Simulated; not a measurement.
# BP (F-43m): B_P, q = −2

Aim: the structure, spin and electronic states of B_P in BP (F-43m) with charge −2. The model is a cell of 54 host atoms with 1 P taken out and 1 B put in.

Method: plane-wave PAW DFT, r2SCAN; relaxation and single points of a defect supercell at fixed charge in a uniform background.

**1. The starting structure**

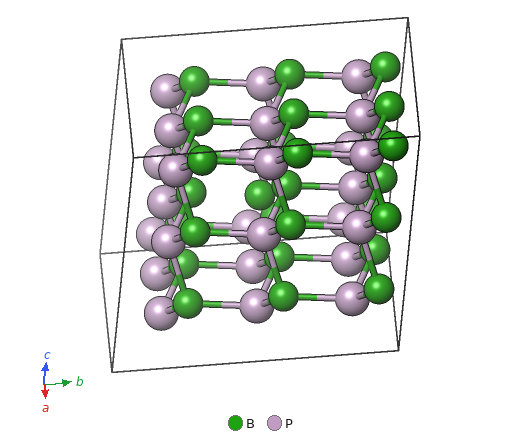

The cell as given, slightly off an axis (boron green, phosphorus pink).

The cell holds 54 atoms: 28 B and 26 P. Cell: a = 9.623 Å, b = 9.623 Å, c = 9.623 Å, α = 60.0°, β = 60.0°, γ = 60.0°. It derives from BP (space group F-43m). Nearest the centre at fractional (0.250, 0.583, 0.583): B10 at 0.00 Å, B35 at 1.96 Å, B29 at 1.96 Å, B17 at 1.96 Å, B33 at 1.96 Å, P16 at 3.21 Å, P6 at 3.21 Å, P22 at 3.21 Å. The cell carries charge −2.

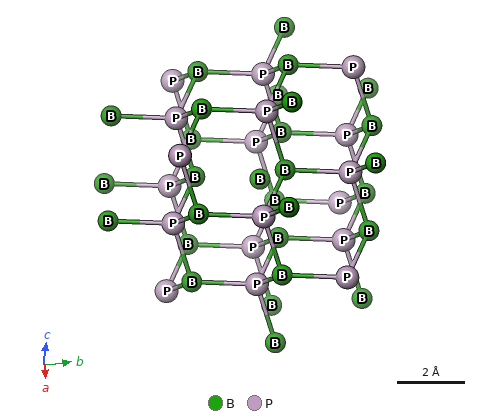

The atoms within 5 Å of the centre.

Coordinates:

```xyz
54
Lattice="0.0000 6.8048 6.8048 6.8048 0.0000 6.8048 6.8048 6.8048 0.0000" Properties=species:S:1:pos:R:3 pbc="T T T"
B     0.0000    0.0000    0.0000
P     3.4024    3.4024    3.4024
B     2.2683    2.2683    0.0000
P     5.6707    5.6707    3.4024
B     4.5365    4.5365    0.0000
P     7.9389    7.9389    3.4024
B     2.2683    0.0000    2.2683
P     5.6707    3.4024    5.6707
B     4.5365    2.2683    2.2683
B     7.9389    5.6707    5.6707
B     6.8048    4.5365    2.2683
P    10.2072    7.9389    5.6707
B     4.5365    0.0000    4.5365
P     7.9389    3.4024    7.9389
B     6.8048    2.2683    4.5365
P    10.2072    5.6707    7.9389
B     9.0731    4.5365    4.5365
P    12.4755    7.9389    7.9389
B     0.0000    2.2683    2.2683
P     3.4024    5.6707    5.6707
B     2.2683    4.5365    2.2683
P     5.6707    7.9389    5.6707
B     4.5365    6.8048    2.2683
P     7.9389   10.2072    5.6707
B     2.2683    2.2683    4.5365
P     5.6707    5.6707    7.9389
B     4.5365    4.5365    4.5365
P     7.9389    7.9389    7.9389
B     6.8048    6.8048    4.5365
P    10.2072   10.2072    7.9389
B     4.5365    2.2683    6.8048
P     7.9389    5.6707   10.2072
B     6.8048    4.5365    6.8048
P    10.2072    7.9389   10.2072
B     9.0731    6.8048    6.8048
P    12.4755   10.2072   10.2072
B     0.0000    4.5365    4.5365
P     3.4024    7.9389    7.9389
B     2.2683    6.8048    4.5365
P     5.6707   10.2072    7.9389
B     4.5365    9.0731    4.5365
P     7.9389   12.4755    7.9389
B     2.2683    4.5365    6.8048
P     5.6707    7.9389   10.2072
B     4.5365    6.8048    6.8048
P     7.9389   10.2072   10.2072
B     6.8048    9.0731    6.8048
P    10.2072   12.4755   10.2072
B     4.5365    4.5365    9.0731
P     7.9389    7.9389   12.4755
B     6.8048    6.8048    9.0731
P    10.2072   10.2072   12.4755
B     9.0731    9.0731    9.0731
P    12.4755   12.4755   12.4755
```

The host's dielectric constants go in as inputs: 9.31 for the electrons alone, 9.42 with the ions, computed on the host (DFPT, PBEsol, on the r2SCAN cell), and a cell off the functional's own equilibrium shifts the ionic part.

The cell's shortest repeat is 9.6 Å.

**2. Relaxing the atoms, r2SCAN**

Random displacements of about 0.05 Å break the site symmetry at the start, so that the relaxation can reach a distorted minimum if there is one. Forces are taken on a 2×2×2 shifted mesh. The cell holds 2 electrons more than the neutral one, with a uniform background that keeps it neutral on the whole.

qm2.relax/input.yaml reads:

```yaml
crystal:
  lattice:
    - [0.0, 2.26826757, 2.26826757]
    - [2.26826757, 0.0, 2.26826757]
    - [2.26826757, 2.26826757, 0.0]
  atoms:
    - { symbol: B, position: [0.0, 0.0, 0.0] }
    - { symbol: P, position: [0.75, 0.75, 0.75] }
  supercell: [3, 3, 3]
  defects: [{ substitution: { at: 9, symbol: B } }]
total_charge: -2
basis:
  ecutwfc: 500
  xc_grid: 2
hamiltonian:
  xc: r2scan
kpoints:
  mp_grid: { grid: [2, 2, 2], shift: [0.5, 0.5, 0.5] }
scf:
  occupations: { method: fixed }
  max_iter: 60
output:
  forces: true
  charged_corrections: { epsilon: 9.31, static_epsilon: 9.42 }
relax:
  f_tol: 0.02
  max_steps: 80
  random_displacement: { amplitude: 0.05, seed: 2599 }
checkpoint:
  write: "../qm2.relax.run"
  compress: false
  write_wavefunctions: true
  write_every: 100000
```

On the command line:

```console
$ dft run input.yaml --threads 4 --pin off --max-ram 7536MiB --backend cpu --events-out ev --progress --plain --runs-dir out
```

Numbers of over 12 decimals in the logs are rounded to 6 here.

The log of the run:

```text
[... repeated set-up lines and file paths are left out, and long positions are rounded to six places ...]
Engine: dft, aarch64-unknown-linux-gnu
Pseudopotentials: kind: paw
Pseudopotential: B, paw, valence charge 3, recommended cutoff 500 eV (meta_gga), B.paw
Pseudopotential: P, paw, valence charge 5, recommended cutoff 500 eV (meta_gga), P.paw
Functional definition: r2SCAN
  parameter k0 = 0.174
  parameter k1 = 0.065
  parameter a1 = 4.9479
  exchange = r2scan_x(k0 = k0, k1 = k1, a1 = a1)
  correlation = r2scan_c
Crystal: 54 atoms, lattice volume = 630.197 Å³
Basis set: ecut = 500 eV, 16049 PW (Γ), exchange–correlation on 144×144×144 points (8 copies of the dense FFT grid, shifted against one another)
Bands: 162, of which v1, the nominal top of the filled ones, is band 108 counted from 1 (107 counted from 0)
Symmetry: 1 space group operations
k-points: 4 of 8 (time reversal used)
Non-local potential: B, projectors of the file, l = 0: 2, l = 1: 2, l = 2: 1
Non-local potential: P, projectors of the file, l = 0: 2, l = 1: 2, l = 2: 2
PAW form: soft (Blöchl's): semilocal exchange-correlation on the pseudo side does not see the compensation charge
PAW frozen core: B, regenerated for the run's functional (the file was generated under x = pbe(κ = 0.804, μ = 0.219515), c = pbe(β = 0.066725))
PAW frozen core: P, regenerated for the run's functional (the file was generated under x = pbe(κ = 0.804, μ = 0.219515), c = pbe(β = 0.066725))
PAW one-centre angular grid: B, 302 points (default); XC on 160 Gauss nodes
PAW one-centre angular grid: P, 302 points (default); XC on 160 Gauss nodes
Initial density: superposition of atomic densities (neutral atoms scaled as one to the charged cell's electrons: chi_scale 0, normalization atom), corrected by the library's trained network
Initial wavefunctions: pseudopotential atomic-orbital guess
Functional: x = r2scan, c = r2scan; τ floored in thin density (d = 2e-4 eV/Å³)
SCF iter   1: F=—  HF=-24123.218141 eV  |F-HF|=—  |Δ(HF+E_count)|=         —  Δρ=6.29e-3  dr2=9.23e-1  dr2_τ=3.70e0  ethr=1.77e-3  ⟨swp⟩=6.0  Hψ=2321  notcnv=0  defer=203
preconditioner: auto → Resta (q_TF=auto, 2.282 Å⁻¹)  ε∞=4.6  [insulator: Δε(μ)=1.354 eV  Ē_g=11.427 eV  n_scr=136 (ndim 8)  ℏωp=21.7 eV  f_vac=0.000  ε∞_Penn≈4.6]
SCF iter   2: F=—  HF=-24124.032766 eV  |F-HF|=—  |Δ(HF+E_count)|=   8.15e-1  Δρ=3.95e-3  dr2=1.61e-1  dr2_τ=2.37e-3  ethr=4.27e-4  ⟨swp⟩=4.0  Hψ=1291  notcnv=0  defer=207
SCF iter   3: F=—  HF=-24124.000799 eV  |F-HF|=—  |Δ(HF+E_count)|=   3.20e-2  Δρ=1.09e-3  dr2=7.89e-3  dr2_τ=5.15e-4  ethr=7.44e-5  ⟨swp⟩=3.2  Hψ=806  notcnv=0  defer=208
SCF iter   4: F=—  HF=-24124.000295 eV  |F-HF|=—  |Δ(HF+E_count)|=   5.04e-4  Δρ=2.23e-4  dr2=3.45e-4  dr2_τ=2.10e-5  ethr=3.65e-6  ⟨swp⟩=2.2  Hψ=986  notcnv=0  defer=208
SCF iter   5: F=—  HF=-24124.000399 eV  |F-HF|=—  |Δ(HF+E_count)|=   1.04e-4  Δρ=5.12e-5  dr2=2.21e-5  dr2_τ=1.48e-6  ethr=1.60e-7  ⟨swp⟩=2.0  Hψ=826  notcnv=0  defer=208
SCF iter   6: F=-24124.000404 eV  HF=-24124.000405 eV  |F-HF|=4.28e-7  |Δ(HF+E_count)|=   5.29e-6  Δρ=1.33e-5  dr2=1.38e-6  dr2_τ=7.10e-8  ethr=4.63e-9  ⟨swp⟩=5.0  Hψ=1875  notcnv=0
SCF 1 converged in 6 iterations: F = -24124.000404 eV  dr2 = 1.38e-6
  greatest PAW one-centre occupation: 0.776 electrons in one spin orbital (limit 2), on the P atom at site 13 (counted from 0), in its partial waves of l = 0
relax step   1: F+E_penalty+E_count = -24124.00040418 eV  Δ(F+E_penalty+E_count) = +0.000e0 eV  max|allowed force component| = 2.209e0 eV/Å  Δτ_max = 0.0000 Å  (6 SCF iters, dr2 threshold 1.00e-5 eV, accepted)
[... the SCF cycles and remarks between the steps are left out from here to the last step ...]
relax step   2: F+E_penalty+E_count = -24125.86865648 eV  Δ(F+E_penalty+E_count) = -1.868e0 eV  max|allowed force component| = 8.688e-1 eV/Å  Δτ_max = 0.1591 Å  (5 SCF iters, dr2 threshold 1.00e-4 eV, accepted)
relax step   3: F+E_penalty+E_count = -24126.30167246 eV  Δ(F+E_penalty+E_count) = -4.330e-1 eV  max|allowed force component| = 4.186e-2 eV/Å  Δτ_max = 0.0563 Å  (4 SCF iters, dr2 threshold 4.72e-5 eV, accepted)
relax step   4: F+E_penalty+E_count = -24126.30167890 eV  Δ(F+E_penalty+E_count) = -6.436e-6 eV  max|allowed force component| = 4.240e-2 eV/Å  Δτ_max = 0.0000 Å  (4 SCF iters, accepted)
relax step   5: F+E_penalty+E_count = -24126.30117205 eV  Δ(F+E_penalty+E_count) = +5.069e-4 eV  max|allowed force component| = 7.706e-2 eV/Å  Δτ_max = 0.0119 Å  (5 SCF iters, rejected (line search))
SCF iter   1: F=—  HF=-24126.302551 eV  |F-HF|=—  |Δ(HF+E_count)|=         —  Δρ=3.75e-4  dr2=6.60e-4  dr2_τ=4.52e-4  ethr=4.32e-6  ⟨swp⟩=5.0  Hψ=1308  notcnv=0  defer=208
SCF iter   2: F=—  HF=-24126.302755 eV  |F-HF|=—  |Δ(HF+E_count)|=   2.05e-4  Δρ=2.17e-4  dr2=1.81e-4  dr2_τ=2.68e-6  ethr=3.06e-7  ⟨swp⟩=2.8  Hψ=1000  notcnv=0  defer=208
SCF iter   3: F=—  HF=-24126.302756 eV  |F-HF|=—  |Δ(HF+E_count)|=   1.01e-6  Δρ=2.60e-5  dr2=2.78e-6  dr2_τ=2.09e-7  ethr=8.37e-8  ⟨swp⟩=2.0  Hψ=760  notcnv=0  defer=208
SCF iter   4: F=—  HF=-24126.302552 eV  |F-HF|=—  |Δ(HF+E_count)|=   2.04e-4  Δρ=5.06e-6  dr2=1.12e-7  dr2_τ=3.68e-9  ethr=1.29e-9  ⟨swp⟩=2.0  Hψ=866  notcnv=0  defer=208
SCF iter   5: F=-24126.302552 eV  HF=-24126.302552 eV  |F-HF|=1.23e-9  |Δ(HF+E_count)|=   8.76e-8  Δρ=9.31e-7  dr2=7.44e-9  dr2_τ=4.71e-10  ethr=4.63e-11  ⟨swp⟩=5.0  Hψ=1825  notcnv=0
SCF 6 converged in 5 iterations: F = -24126.302552 eV  dr2 = 7.44e-9
relax step   6: F+E_penalty+E_count = -24126.30255187 eV  Δ(F+E_penalty+E_count) = -8.730e-4 eV  max|allowed force component| = 7.954e-3 eV/Å  Δτ_max = 0.0043 Å  (5 SCF iters, accepted)
NSCF: frozen V_eff on 4 k-points
the band table was solved once a step of the walk had ended and its energy, with any forces and stress, was formed, with the checks that follow a solve (3666 applications of the Hamiltonian). They found nothing against the state; [...]
iter 1 solved again at ethr=3.46e-12 eV; its pass at ethr=3.10e-3 eV (dr2=7.48e-9 eV) is discarded
SCF iter   1: F=—  HF=-24126.302552 eV  |F-HF|=—  |Δ(HF+E_count)|=         —  Δρ=9.31e-7  dr2=7.45e-9  dr2_τ=4.72e-10  ethr=3.46e-12  ⟨swp⟩=1.0  Hψ=1812  notcnv=0
SCF iter   2: F=-24126.302552 eV  HF=-24126.302552 eV  |F-HF|=9.09e-10  |Δ(HF+E_count)|=  9.97e-10  Δρ=5.27e-7  dr2=1.51e-9  dr2_τ=4.04e-11  ethr=3.45e-12  ⟨swp⟩=3.2  Hψ=1267  notcnv=0
SCF 7 converged in 2 iterations: F = -24126.302552 eV  dr2 = 1.51e-9
NSCF: frozen V_eff on 4 k-points
the band table was solved once a step of the walk had ended and its energy, with any forces and stress, was formed, with the checks that follow a solve (2390 applications of the Hamiltonian). They found nothing against the state; [...]
SCF converged after 2 iterations
Free energy (F): -24126.302552 eV
Harris-Foulkes:  -24126.302552 eV  (|F-HF|=9.09e-10)
Internal energy: -24126.302552 eV  (E = F + TS)
E sigma→0 (E₀):  -24126.302552 eV
Fermi energy:    9.264367 eV
--- Per-component energies (eV) ---
  E_band       = 500.829705
  E_kinetic    = 3274.994235
  E_local      = -1799.272820  (includes V_loc(G=0)·N_el)
  E_nonlocal   = 1176.126654
  E_hartree    = 457.208980
  E_xc         = -2447.268925
  E_vxc        = -2916.609338  (∫ρ·V_xc dr)
  E_paw        = -17212.469232  (= ΣΔE_a)
  E_vpaw       = -282.303780  (= ΣTr[D̂ρ^β])
  E_aug_tail   = -0.000029  (compensation charges beyond the density's cutoff)
  E_vtau       = 133.476833  (kinetic-family band-sum trace: ∫τ·v_τ [+ j·A + Jᵃ·Aᵃ] dr)
  E_ewald      = -7572.743142
  E_core_change = -2.878274  (= ΣΔE_core)
  E_smearing   = -0.000000  (= −TS)
  E_closure    = -0.000000  (closes the sum)
  E_deformation_potential = -32.173817  (in the stress; not in F)
  Σ components = -24126.302552   (vs F -24126.302552, Δ=0.00e0)
--- Forces (eV/Å), atoms counted from 1 ---
  atom   1  B     -0.00093087    -0.00049130     0.00093768
  atom   2  P     -0.00360419    -0.00118934    -0.00001893
  [... 7 atoms left out ...]
  atom  10  B     -0.00532158    -0.00801076    -0.00527950
  [... 1 atom left out ...]
  atom  12  P     -0.00155113     0.00085116    -0.00040052
  [... 3 atoms left out ...]
  atom  16  P     -0.00344723    -0.00008872    -0.00138559
  atom  17  B     -0.00454856     0.00431772     0.00359477
  [... 10 atoms left out ...]
  atom  28  P      0.00310443     0.00171526     0.00086534
  atom  29  B      0.00268159    -0.00497030     0.00284982
  [... 3 atoms left out ...]
  atom  33  B      0.00451025     0.00334184    -0.00462845
  [... 1 atom left out ...]
  atom  35  B      0.00531096     0.00238296     0.00336265
  [... 12 atoms left out ...]
  atom  48  P      0.00344117     0.00330610    -0.00419320
  [... 3 atoms left out ...]
  atom  52  P     -0.00049520    -0.00315258     0.00192698
  [... 2 atoms left out ...]
  max |Σ_I F_I| component: 2.25e-3 eV/Å
--- Charged-cell corrections in eV (Makov–Payne, q = -2.000 e, ε = 9.420) ---
  F (periodic)     = -24126.302552  (uncorrected; the corrections below are reported, never added to it)
  E_corr1          = +1.029939  (monopole, q²α_M/2εL)
  F Makov-Payne    = -24125.272613  (F + E_corr1; no measured alignment; for a localised charge, not one spread in a band: unchecked)
  no potential alignment in this run, which stands beside a crystal: run the host's input off dft write-host-input, and read the two finished runs by dft place-levels (neither reads a slab, a wire or a sheet, whose cell leaves a vacuum)
--- Band table (eV) ---
  k-point 0: bands = ["-7.0830", "-6.0531", "-5.4224", "-5.4221", [... 154 left out ...] "15.1879", "15.5666", "15.5667", "15.6402"]
  k-point 1: bands = ["-6.7535", "-6.3846", "-6.0571", "-5.7298", [... 154 left out ...] "15.3697", "15.5772", "15.5810", "15.6857"]
  [... further k-points left out ...]
--- Relaxed structure (6 steps of the walk, 5 accepted, 0 SCFs on fresh bases) ---
  F+E_penalty+E_count = -24126.30255187 eV   max|allowed force component| = 7.954e-3 eV/Å
  atoms:
    - { symbol: B, position: [0.001031, -0.000503, 5.6201317493898386e-5] }
    - { symbol: P, position: [0.251220, 0.249451, 0.250026] }
    [... 7 atoms left out ...]
    - { symbol: B, position: [0.250753, 0.582711, 0.583291] }
    [... 1 atom left out ...]
    - { symbol: P, position: [0.251963, 0.583956, 0.911619] }
    [... 3 atoms left out ...]
    - { symbol: P, position: [0.251966, 0.911060, 0.584520] }
    - { symbol: B, position: [0.019642, 0.660019, 0.660574] }
    [... 10 atoms left out ...]
    - { symbol: P, position: [0.579084, 0.583933, 0.584492] }
    - { symbol: B, position: [0.328043, 0.351627, 0.660579] }
    [... 3 atoms left out ...]
    - { symbol: B, position: [0.328043, 0.660010, 0.352181] }
    [... 1 atom left out ...]
    - { symbol: B, position: [0.327855, 0.659803, 0.660378] }
    [... 12 atoms left out ...]
    - { symbol: P, position: [0.920300, 0.584000, 0.911697] }
    [... 3 atoms left out ...]
    - { symbol: P, position: [0.920288, 0.911155, 0.584559] }
    [... 2 atoms left out ...]
```

It took 2.7 min on 4 threads of Arm Neoverse V1, shared host; peak memory 3 GiB; 11 min of CPU time.

Step by step:

```csv
step,energy less that of the first step (eV),largest force component (eV/Å)
1,0.0000,2.2087
2,-1.8683,0.8688
3,-2.3013,0.0419
4,-2.3013,0.0424
5,-2.3008,0.0771
6,-2.3021,0.0080
```

Relaxation step 5 was tried and not accepted.

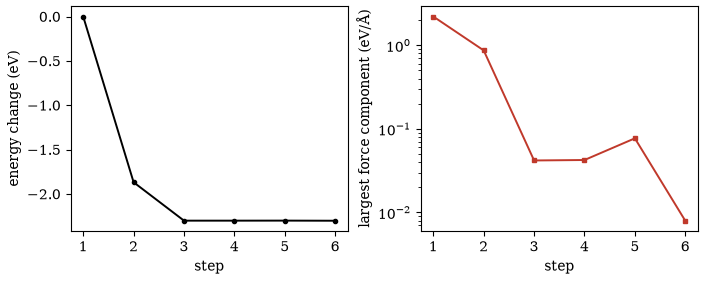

Energy and largest force along the relaxation.

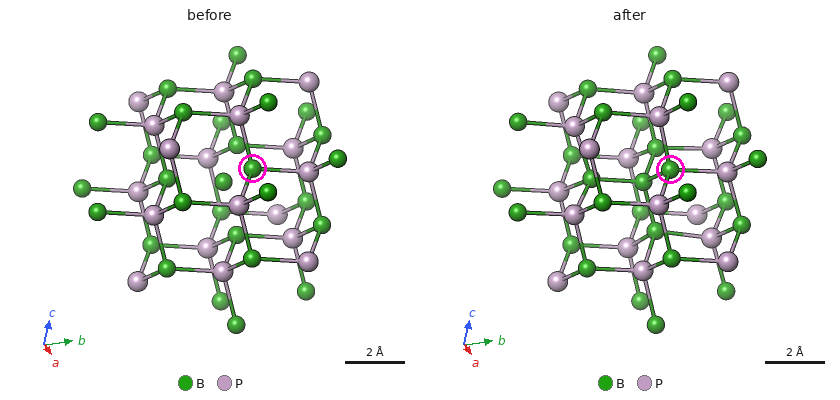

Before and after: the atoms that start within 5 Å of the centre. B35, which moves most, is ringed if it is among them.

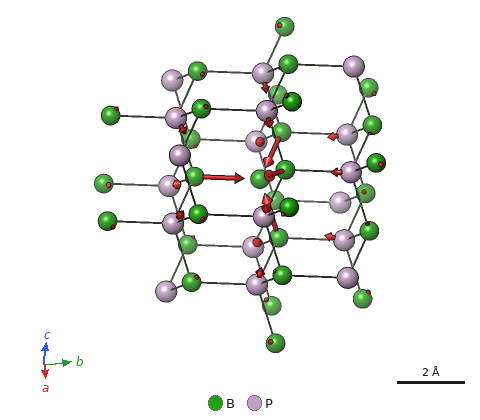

Displacements in the relaxation from the typed sites near the centre, exaggerated, the mean shift taken out; the longest in the cell stands for 0.15 Å.

The atoms that moved most (Å, from the sites as typed, ahead of the random displacement, the mean shift of all atoms taken out):

```csv
atom,dx,dy,dz,length
B35,-0.087,-0.087,-0.087,0.150
B29,0.086,-0.084,0.086,0.147
B33,0.086,0.086,-0.084,0.147
B17,-0.084,0.086,0.086,0.147
P28,0.015,-0.028,-0.028,0.042
P12,-0.027,-0.028,0.015,0.042
P16,-0.027,0.015,-0.028,0.042
P4,0.027,0.016,0.027,0.041
```

The largest force component ends at 0.0080 eV/Å, within the tolerance of 0.02 eV/Å. The energy fell by 2.30 eV, counted from the randomly displaced start.

Neighbours of B10 at the end:

```csv
atom,distance (Å)
B29,1.816
B33,1.816
B17,1.816
B35,1.817
P4,3.167
P46,3.167
P8,3.168
P6,3.170
P22,3.170
P26,3.170
P48,3.170
P14,3.170
P52,3.171
P28,3.171
P12,3.172
P16,3.172
```

(Part 1 of 2 ends here.)

[Logs are printed without paths, hosts, clocks, repeated set-up lines and the standing remarks that a program may print on its own settings, such as how far it seeks lower states.]

[Hosts, paths, dates, database ids (printed as entryN), source tags and the programs' standing remarks are cut or masked in the printed files.]

[A defect's name tells the site on which it was built; relaxed atoms can leave that site.]

[For some hosts the program warned that the k-mesh of the response run may be too coarse for force constants and the static dielectric constant; such warnings are not shown here.]
